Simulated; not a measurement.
# AlPH (doublet): one geometry, many settings at distance Al1–P2 = 2.144 Å

Aim: run AlPH (doublet) at one geometry under a spread of methods and options, and see what each costs and gives.

Computed with an electronic-structure code, Gaussian basis. Level: the settings change from run to run.

24 further runs of the same task are left out: 22 that didn't finish, 2 set aside as unsound or not needed.

### Step 1. What is computed

The geometry derives from a PBE0/def2-TZVP stationary point (not a proven minimum). One bond is set to the value named and the two fragments are kept rigid.

3 atoms, charge 0, spin multiplicity 2.

Atoms are counted from 1 here; the program's logs count them from 0.

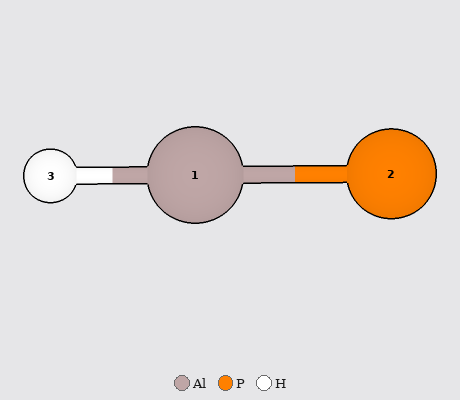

The geometry (aluminium light grey, phosphorus orange, hydrogen white); atoms are numbered from 1 in the order of the file.

### Step 2. CASCI(7,4)/6-31G

File in.yaml:

```yaml
crystal:
  periodic: [false, false, false]
  atoms:
    - {symbol: Al, position_ang: [0.000000, 0.000000, 0.187600]}
    - {symbol: P, position_ang: [0.000000, 0.000000, -1.956600]}
    - {symbol: H, position_ang: [0.000000, 0.000000, 1.769000]}
basis:
  gaussian: {orbitals: 6-31G}
magnetization: {spin_polarized: false, initial_magnetization: 1}
correlation: {active_space: {window: {electrons: 7, orbitals: 4}, fixed_orbitals: true}}
accuracy: high
```

The run is started by

```
$ dft run in.yaml --threads 1 --pin off --events-out ev --progress --plain --max-ram 2393MiB
```

Log:

```text
Functional definition: HF
  name "HF"
  cite "Fock, Z. Phys. 61, 126 (1930) doi:10.1007/BF01340294"
  parent pbe
  exchange = exact_x
  correlation = 0
565 factors; integrals over basis functions are off by at most 3.7e-9 eV
mean field evaluation 1: about -15866.2621 eV, gradient 1.2e1 eV
mean field evaluation 2: about -15866.2662 eV, gradient 1.2e1 eV
mean field evaluation 4: about -15867.1255 eV, gradient 1.7e0 eV
mean field evaluation 8: about -15867.1579 eV, gradient 3.4e-3 eV
mean field evaluation 16: about -15866.9883 eV, gradient 3.4e0 eV
mean field evaluation 32: about -15865.2191 eV, gradient 2.8e-2 eV
mean field -15867.15789915 eV, -583.1072976479 hartree, gradient 2.0e-8 eV, S^2 0.750000; 4 other end points of the search recorded, 0 dependent functions left out
reference -15867.15789915 eV, -583.1072976479 hartree; 15, 14 occupied and 13, 14 virtual orbitals, 565 factors
state -15867.15789915 eV, -583.1072976479 hartree
Total energy: -15867.15789915 eV, -583.1072976479 hartree
```

Run time: 0.51 s. Hardware: 1 thread of Arm Neoverse V1, shared host.

From the report: 1 determinant; active occupations 2.00, 2.00, 2.00, 1.00. With so small a space the active step adds no correlation: the energy is the mean field's.

### Step 3. CCSDT(Q) on ROHF/6-31G

Changes to in.yaml since step 2:

```diff
@@ -9,3 +9,3 @@
 magnetization: {spin_polarized: false, initial_magnetization: 1}
-correlation: {active_space: {window: {electrons: 7, orbitals: 4}, fixed_orbitals: true}}
-accuracy: high
+correlation: {method: ccsdt_q, electrons: outside_noble_gas}
+scf: {lower_state_search: light}
```

Same command.

Log, cut to the lines that bear on the results:

```text
Functional definition: HF
  name "HF"
  cite "Fock, Z. Phys. 61, 126 (1930) doi:10.1007/BF01340294"
  parent pbe
[...]
546 factors; integrals over basis functions are off by at most 7.5e-8 eV
[...]
mean field -15867.15789913 eV, -583.1072976473 hartree, gradient 2.3e-6 eV, S^2 0.750000; 4 other end points of the search recorded, 0 dependent functions left out
[...]
determinant -15867.15789913 eV, -583.1072976473 hartree, with singles and doubles -15869.79774768 eV, -583.2043102922 hartree
determinant -15865.22033183 eV, -583.0360933621 hartree, with singles and doubles -15868.25914381 eV, -583.1477676427 hartree
10 core orbitals not correlated: weight in the atoms' cores, before any rotation towards them, 1.000 or more for the frozen orbitals, at most 0.000 for the correlated occupied ones
reference -15867.15789913 eV, -583.1072976473 hartree; 5, 4 occupied and 13, 14 virtual orbitals, 546 factors
second order -2.10088733 eV of doubles, -0.00919482 eV of singles
cycle   1  -2.38691055 eV  change   -2.8e-1 eV  update   1.1e-1
[...]
cycle  18  -2.77544566 eV  change    6.5e-7 eV  update   1.1e-6
perturbative correction -0.00233808 eV, -0.0000859227 hartree
Total energy: -15869.93568287 eV, -583.2093793168 hartree
```

Run time: 4.3 s. Hardware: 1 thread of Arm Neoverse V1, shared host.

From the report: correlation -2.7778 eV; T1 0.033; largest double amplitude 0.13.

### Step 4. CISD/aug-cc-pVDZ

Changes to in.yaml since step 3:

```diff
@@ -7,5 +7,6 @@
 basis:
-  gaussian: {orbitals: 6-31G}
+  gaussian: {orbitals: aug-cc-pVDZ}
 magnetization: {spin_polarized: false, initial_magnetization: 1}
-correlation: {method: ccsdt_q, electrons: outside_noble_gas}
+correlation: {active_space: {ras: {orbitals: [4, 1, 48], electrons: 9, max_holes: 2, max_particles: 2}, fixed_orbitals: true}}
+accuracy: high
 scf: {lower_state_search: light}
```

Launched as before.

Log:

```text
Functional definition: HF
  name "HF"
  cite "Fock, Z. Phys. 61, 126 (1930) doi:10.1007/BF01340294"
  parent pbe
  exchange = exact_x
  correlation = 0
1102 factors; integrals over basis functions are off by at most 3.5e-9 eV
mean field evaluation 1: about -15868.3562 eV, gradient 1.2e1 eV
mean field evaluation 2: about -15868.3588 eV, gradient 1.2e1 eV
mean field evaluation 4: about -15869.2038 eV, gradient 1.8e0 eV
mean field evaluation 8: about -15869.2360 eV, gradient 1.7e-3 eV
mean field evaluation 16: about -15869.2366 eV, gradient 7.3e-4 eV
mean field evaluation 32: about -15867.1908 eV, gradient 3.7e-5 eV
mean field -15869.23600180 eV, -583.1836665117 hartree, gradient 1.0e-8 eV, S^2 0.750000; 4 other end points of the search recorded, 0 dependent functions left out
reference -15869.23600180 eV, -583.1836665117 hartree; 15, 14 occupied and 48, 49 virtual orbitals, 1102 factors
state -15873.99362898 eV, -583.3585060857 hartree
Total energy: -15873.99362898 eV, -583.3585060857 hartree
```

It took 5 s on 1 thread of Arm Neoverse V1, shared host.

From the report: 27,401 determinants.

### Step 5. CISD/6-31G

File in.yaml:

```yaml
crystal:
  periodic: [false, false, false]
  atoms:
    - {symbol: Al, position_ang: [0.000000, 0.000000, 0.187600]}
    - {symbol: P, position_ang: [0.000000, 0.000000, -1.956600]}
    - {symbol: H, position_ang: [0.000000, 0.000000, 1.769000]}
basis:
  gaussian: {orbitals: 6-31G}
magnetization: {spin_polarized: false, initial_magnetization: 1}
correlation: {active_space: {ras: {orbitals: [4, 1, 13], electrons: 9, max_holes: 2, max_particles: 2}, fixed_orbitals: true}}
scf: {lower_state_search: full}
output: {forces: true}
```

Launched as before.

Log, cut to the lines that bear on the results:

```text
Functional definition: HF
  name "HF"
  cite "Fock, Z. Phys. 61, 126 (1930) doi:10.1007/BF01340294"
  parent pbe
[...]
310 factors; integrals over basis functions are off by at most 1.3e-4 eV
[...]
mean field -15867.15779347 eV, -583.1072937642 hartree, gradient 2.3e-6 eV, S^2 0.750000; 10 other end points of the search recorded, 0 dependent functions left out
reference -15867.15779347 eV, -583.1072937642 hartree; 15, 14 occupied and 13, 14 virtual orbitals, 310 factors
state -15869.65338939 eV, -583.1990052226 hartree
[...]
Total energy: -15869.65338939 eV, -583.1990052226 hartree
Atom 0 at     0.000000     0.000000     0.187600 Å, force    -0.000000     0.000000     1.386550 eV/Å
Atom 1 at     0.000000     0.000000    -1.956600 Å, force     0.000000    -0.000000    -1.744940 eV/Å
Atom 2 at     0.000000     0.000000     1.769000 Å, force    -0.000000     0.000000     0.358390 eV/Å
Dipole moment:    -0.000000     0.000000     0.596483 e Å
```

Run time: 1.1 s. Hardware: 1 thread of Arm Neoverse V1, shared host.

From the report: 2,264 determinants.

### Step 6. NEVPT2(1,2)/cc-pVDZ

File in.yaml:

```yaml
crystal:
  periodic: [false, false, false]
  atoms:
    - {symbol: Al, position_ang: [0.000000, 0.000000, 0.187600]}
    - {symbol: P, position_ang: [0.000000, 0.000000, -1.956600]}
    - {symbol: H, position_ang: [0.000000, 0.000000, 1.769000]}
basis:
  gaussian: {orbitals: cc-pVDZ}
magnetization: {spin_polarized: false, initial_magnetization: 1}
correlation: {method: sc_nevpt2, electrons: valence, active_space: {window: {electrons: 1, orbitals: 2}}}
```

Same command.

Log, cut to the lines that bear on the results:

```text
Functional definition: HF
  name "HF"
  cite "Fock, Z. Phys. 61, 126 (1930) doi:10.1007/BF01340294"
  parent pbe
[...]
416 factors; integrals over basis functions are off by at most 1.0e-3 eV
[...]
mean field -15869.13616429 eV, -583.1799975507 hartree, gradient 2.2e-6 eV, S^2 0.750000; 4 other end points of the search recorded, 0 dependent functions left out
reference -15869.13616429 eV, -583.1799975507 hartree; 15, 14 occupied and 26, 27 virtual orbitals, 416 factors
state -15869.13616429 eV, -583.1799975507 hartree
state -15869.13616429 eV, -583.1799975507 hartree; corrected -15873.32438491 eV, -583.3339118197 hartree
WARN: 1 active orbitals are nearly empty or full. The corrections depend on them more than the energy does, and are more stable in an active space without them
Total energy: -15873.32438491 eV, -583.3339118197 hartree
```

Run time: 1.3 s. Hardware: 1 thread of Arm Neoverse V1, shared host.

From the report: 1 determinant; active occupations 1.00, 0.00. The report marks this result as in doubt.

### Step 7. CCSDT on UHF/6-31G

File in.yaml:

```yaml
crystal:
  periodic: [false, false, false]
  atoms:
    - {symbol: Al, position_ang: [0.000000, 0.000000, 0.187600]}
    - {symbol: P, position_ang: [0.000000, 0.000000, -1.956600]}
    - {symbol: H, position_ang: [0.000000, 0.000000, 1.769000]}
basis:
  gaussian: {orbitals: 6-31G}
magnetization: {spin_polarized: true, initial_magnetization: 1}
hamiltonian: {pseudopotentials: {relativity: scalar}}
correlation: {method: ccsdt, electrons: outside_noble_gas}
```

Launched as before.

Log, cut to the lines that bear on the results:

```text
Functional definition: HF
  name "HF"
  cite "Fock, Z. Phys. 61, 126 (1930) doi:10.1007/BF01340294"
  parent pbe
[...]
546 factors; integrals over basis functions are off by at most 7.5e-8 eV
[...]
mean field -15897.93319236 eV, -584.2382688132 hartree, gradient 2.1e-6 eV, S^2 0.915087; 11 other end points of the search recorded, 0 dependent functions left out
determinant -15897.93319236 eV, -584.2382688132 hartree, with singles and doubles -15900.52213945 eV, -584.3334108637 hartree
determinant -15896.14562184 eV, -584.1725768081 hartree, with singles and doubles -15898.96375137 eV, -584.2761411581 hartree
determinant -15895.65108355 eV, -584.1544028611 hartree, with singles and doubles -15897.53371463 eV, -584.2235882771 hartree
determinant -15895.19260186 eV, -584.1375539698 hartree, with singles and doubles -15897.26884232 eV, -584.2138543996 hartree
determinant -15894.81639000 eV, -584.1237284391 hartree, with singles and doubles -15897.18096158 eV, -584.2106248418 hartree
determinant -15894.52298245 eV, -584.1129459102 hartree, with singles and doubles -15897.51264123 eV, -584.2228138439 hartree
10 core orbitals not correlated: weight in the atoms' cores, before any rotation towards them, 1.000 or more for the frozen orbitals, at most 0.000 for the correlated occupied ones
reference -15897.93319236 eV, -584.2382688132 hartree; 5, 4 occupied and 13, 14 virtual orbitals, 546 factors
second order -1.95536509 eV of doubles, -0.00000000 eV of singles
cycle   1  -2.27032429 eV  change   -3.1e-1 eV  update   9.6e-2
[...]
cycle  19  -2.72079351 eV  change   -1.1e-6 eV  update   5.3e-7
Total energy: -15900.65398588 eV, -584.3382561307 hartree
Relativity: scalar
```

It took 2.9 s on 1 thread of Arm Neoverse V1, shared host.

From the report: ⟨S²⟩ of the determinant 0.915 (pure doublet: 0.75); correlation -2.7208 eV; T1 0.054; largest double amplitude 0.14.

### Step 8. CASSCF(3,5)/6-31G

File in.yaml:

```yaml
crystal:
  periodic: [false, false, false]
  atoms:
    - {symbol: Al, position_ang: [0.000000, 0.000000, 0.187600]}
    - {symbol: P, position_ang: [0.000000, 0.000000, -1.956600]}
    - {symbol: H, position_ang: [0.000000, 0.000000, 1.769000]}
basis:
  gaussian: {orbitals: 6-31G}
magnetization: {spin_polarized: false, initial_magnetization: 1}
correlation: {active_space: {window: {electrons: 3, orbitals: 5}, states: [{multiplicity: 2, weights: [0.5, 0.5, 0.5, 0.5]}]}}
```

Same command.

Log:

```text
Functional definition: HF
  name "HF"
  cite "Fock, Z. Phys. 61, 126 (1930) doi:10.1007/BF01340294"
  parent pbe
  exchange = exact_x
  correlation = 0
546 factors; integrals over basis functions are off by at most 7.5e-8 eV
mean field evaluation 1: about -15866.2628 eV, gradient 1.2e1 eV
mean field evaluation 2: about -15866.2661 eV, gradient 1.2e1 eV
mean field evaluation 4: about -15867.1255 eV, gradient 1.7e0 eV
mean field evaluation 8: about -15867.1579 eV, gradient 3.4e-3 eV
mean field evaluation 16: about -15867.1619 eV, gradient 3.0e-3 eV
mean field evaluation 32: about -15865.3849 eV, gradient 1.1e0 eV
mean field -15867.15789913 eV, -583.1072976473 hartree, gradient 2.3e-6 eV, S^2 0.750000; 4 other end points of the search recorded, 0 dependent functions left out
reference -15867.15789913 eV, -583.1072976473 hartree; 15, 14 occupied and 13, 14 virtual orbitals, 546 factors
state -15867.72120813 eV, -583.1279988712 hartree
state -15867.67820057 eV, -583.1264183724 hartree
state -15864.78933035 eV, -583.0202543501 hartree
state -15864.72487920 eV, -583.0178858140 hartree
Total energy: -15866.22840457 eV, -583.0731393519 hartree
```

Run time: 1.8 s. Hardware: 1 thread of Arm Neoverse V1, shared host.

From the report: 50 determinants; active occupations (of the averaged states) 1.21, 1.21, 0.29, 0.28, 0.00.

### Step 9. BCCD on ROHF/6-31G

Changes to in.yaml since step 8:

```diff
@@ -9,2 +9,3 @@
 magnetization: {spin_polarized: false, initial_magnetization: 1}
-correlation: {active_space: {window: {electrons: 3, orbitals: 5}, states: [{multiplicity: 2, weights: [0.5, 0.5, 0.5, 0.5]}]}}
+hamiltonian: {pseudopotentials: {relativity: scalar}}
+correlation: {method: bccd, electrons: valence}
```

The command is unchanged.

Log, cut to the lines that bear on the results:

```text
Functional definition: HF
  name "HF"
  cite "Fock, Z. Phys. 61, 126 (1930) doi:10.1007/BF01340294"
  parent pbe
[...]
313 factors; integrals over basis functions are off by at most 1.3e-4 eV
[...]
mean field -15897.87535486 eV, -584.2361433240 hartree, gradient 2.3e-6 eV, S^2 0.750000; 4 other end points of the search recorded, 0 dependent functions left out
[...]
determinant -15897.87535486 eV, -584.2361433240 hartree, with singles and doubles -15900.51743228 eV, -584.3332378783 hartree
determinant -15895.91683065 eV, -584.1641688870 hartree, with singles and doubles -15898.96084631 eV, -584.2760343990 hartree
10 core orbitals not correlated: weight in the atoms' cores, before any rotation towards them, 1.000 or more for the frozen orbitals, at most 0.000 for the correlated occupied ones
reference -15897.87535486 eV, -584.2361433240 hartree; 5, 4 occupied and 13, 14 virtual orbitals, 313 factors
second order -2.10204000 eV of doubles, -0.00920221 eV of singles
cycle   1  -2.62523971 eV  change    1.7e-2 eV  update   3.0e-2
[...]
cycle  11  -2.61949900 eV  change   -8.4e-7 eV  update   5.2e-6
Total energy: -15900.49485385 eV, -584.3324081366 hartree
Relativity: scalar
```

Run time: 1 s. Hardware: 1 thread of Arm Neoverse V1, shared host.

From the report: correlation -2.6195 eV; largest double amplitude 0.12.

### Step 10. HF/6-31G*

File in.yaml:

```yaml
crystal:
  periodic: [false, false, false]
  atoms:
    - {symbol: Al, position_ang: [0.000000, 0.000000, 0.187600]}
    - {symbol: P, position_ang: [0.000000, 0.000000, -1.956600]}
    - {symbol: H, position_ang: [0.000000, 0.000000, 1.769000]}
basis:
  gaussian: {orbitals: "6-31G*"}
magnetization: {spin_polarized: true, initial_magnetization: 1}
hamiltonian: {xc: hf}
output: {orbitals: {seedname: orbitals}}
```

Launched as before.

Log, cut to the lines that bear on the results:

```text
Functional definition: HF
  name "HF"
  cite "Fock, Z. Phys. 61, 126 (1930) doi:10.1007/BF01340294"
  parent pbe
[...]
362 factors; integrals over basis functions are off by at most 1.2e-3 eV
[...]
mean field -15868.23447010 eV, -583.1468609005 hartree, gradient 1.5e-5 eV, S^2 0.813565; 4 other end points of the search recorded, 0 dependent functions left out
reference -15868.23447010 eV, -583.1468609005 hartree; 15, 14 occupied and 25, 26 virtual orbitals, 362 factors
Total energy: -15868.23447010 eV, -583.1468609005 hartree
```

It took 0.81 s on 1 thread of Arm Neoverse V1, shared host.

From the report: ⟨S²⟩ of the determinant 0.814 (pure doublet: 0.75).

### Step 11. The runs in one table

Where basis and cores are those of an earlier FCI/6-31G run (-15869.9374 eV), and the state is the same kind, the miss against it is given. † marks a result that the program doubts.

```
                                     level         correlated  functions  energy (eV)  from FCI (meV)    time
                          CASCI(7,4)/6-31G                            28  -15867.1579          2779.5  0.51 s
                    CCSDT(Q) on ROHF/6-31G  outside noble gas         28  -15869.9357             1.7   4.3 s
                          CISD/aug-cc-pVDZ  outside noble gas         63  -15873.9936                     5 s
                                CISD/6-31G  outside noble gas         28  -15869.6534           284.0   1.1 s
                     NEVPT2(1,2)/cc-pVDZ †            valence         41  -15873.3244                   1.3 s
       CCSDT on UHF/6-31G (relativity set)  outside noble gas         28  -15900.6540                   2.9 s
CASSCF(3,5)/6-31G (mean of several states)                            28  -15866.2284                   1.8 s
       BCCD on ROHF/6-31G (relativity set)            valence         28  -15900.4949                     1 s
                                 HF/6-31G*                            40  -15868.2345                  0.81 s
```

### Step 12. Results

```
quantity                     value
    runs                         9
quickest  CASCI(7,4)/6-31G, 0.51 s
 slowest     CISD/aug-cc-pVDZ, 5 s
```

**Reading.** Total energies in different bases, with other cores or another treatment of relativity can't be set against each other. CISD/aug-cc-pVDZ took 10 times as long as CASCI(7,4)/6-31G; the jobs differ in more than the method. Among the correlated runs with a miss given, it spans +2 to +284 meV. Hartree-Fock, CASSCF and CASCI lack dynamic correlation by design.
